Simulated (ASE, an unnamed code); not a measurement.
## Ta2H10C4Cl8O3 (P2_1/c) (108 atoms): a reference run and its variants

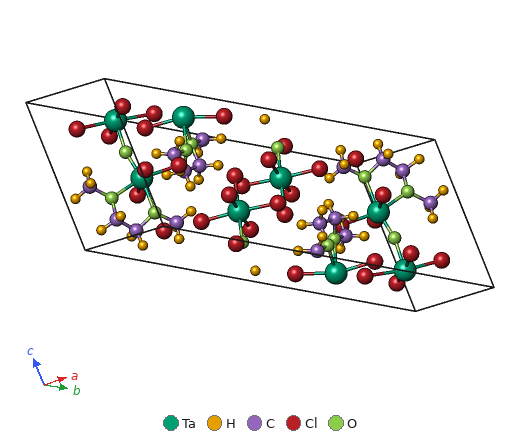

The cell (tantalum teal, hydrogen orange, carbon purple, chlorine red, oxygen green). Bonds to atoms that aren't drawn are left out.

The cell holds 108 atoms: 8 Ta, 40 H, 16 C, 32 Cl and 12 O. Its edges and angles: a = 6.639 Å, b = 26.008 Å, c = 10.653 Å, α = 90.0°, β = 114.3°, γ = 90.0°. It derives from Ta2H10C4Cl8O3 (P2_1/c), repeated 1×1×1. Ta2H10C4Cl8O3, space group P2_1/c, structure from the Crystallography Open Database, 1 x 1 x 1 conventional cells; every coordinate displaced by a Gaussian of 0.02 Å; bonds to H set to neutron lengths (C-H 1.089, N-H 1.015, O-H 0.983, B-H 1.19 Å) where the listed ones are shorter.

Geometry: as in the input.

Reference run: Kohn-Sham DFT, PBE+D4, PAW (set soft_2), plane waves (unnamed code), cutoff 420 eV, k-mesh 2×1×2, gaussian smearing of 0.05 eV.

- r.m.s. force component: 0.6581 eV/Å
- pressure: 1.912 GPa
- gap (highest filled to lowest empty level): 2.724 eV
- SCF cycles: 11
- time: 56 s on 4 threads of Intel Xeon 6975P-C (Granite Rapids), shared host

**Question.** The same geometry is run again with each of these changes. How far do the results move, and how long does each run take?
- Γ point alone
- support functions medium
- cutoff 500 eV
- support functions low
- cutoff 350 eV

Differences are against the plane-wave reference (Kohn-Sham DFT, PBE+D4, PAW (set soft_2), plane waves), whose r.m.s. force component is 0.658 eV/Å. Energies are set beside the reference only for runs with its functional, potentials and electron count. The program adds a Pulay correction for the finite basis to its stress, so pressure follows the cutoff otherwise than in a code without one. Times are for 4 threads of Intel Xeon 6975P-C (Granite Rapids), shared host. The reference's time includes the DOS and grids, which some other runs skip.

```
                     run  Δ force, r.m.s. (meV/Å)  share of r.m.s. force (%)  Δ energy (meV/atom)  Δ pressure (GPa)  Δ gap (eV)  cycles   time  host memory (GiB)
               reference                        -                          -                    -                 -           -      11   56 s                6.0
           Γ point alone                     55.7                       8.46                 11.5             0.214     -0.0306      11   13 s                2.1
support functions medium                     4.59                      0.698                -2.71           -0.0085      0.0018      14  2 min                3.6
           cutoff 500 eV                     3.81                      0.579                -1.85           -0.0092     -1.0e-4      11   66 s                6.2
   support functions low                     4.73                      0.718                -2.69           -0.0076      0.0038      11   80 s                2.9
           cutoff 350 eV                     18.1                       2.74                 17.7            0.0648     -7.0e-4      11   38 s                6.3
```

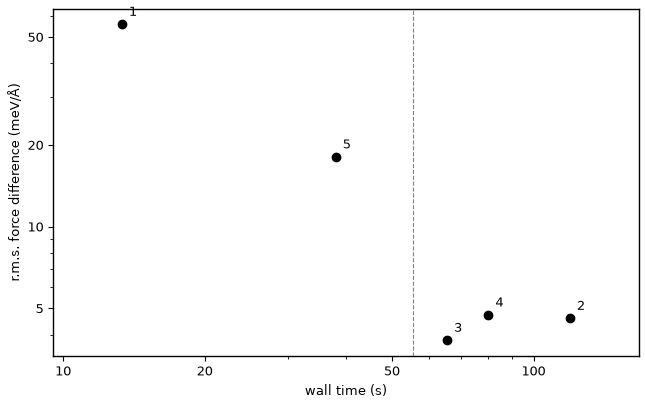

Force difference from the reference against wall time; the dashed line marks the reference's time. Points: 1 Γ point alone; 2 support functions medium; 3 cutoff 500 eV; 4 support functions low; 5 cutoff 350 eV.

Among numerical settings the force difference runs from 3.8 meV/Å (cutoff 500 eV) to 56 meV/Å (Γ point alone). At 108 atoms the fastest of the runs at a preset level, support functions low, takes roughly 1.4 times the time of plane waves (whose run also made extra analyses, so the like-for-like ratio is larger), in 11 SCF cycles against 11. Differences between support functions and plane waves include what basis error the plane-wave run still has. 

[Logs are printed without paths, hosts, clocks, repeated set-up lines and the standing remarks that a program may print on its own settings, such as how far it seeks lower states.]

[Hosts, paths, dates, database ids (printed as entryN), source tags and the programs' standing remarks are cut or masked in the printed files.]
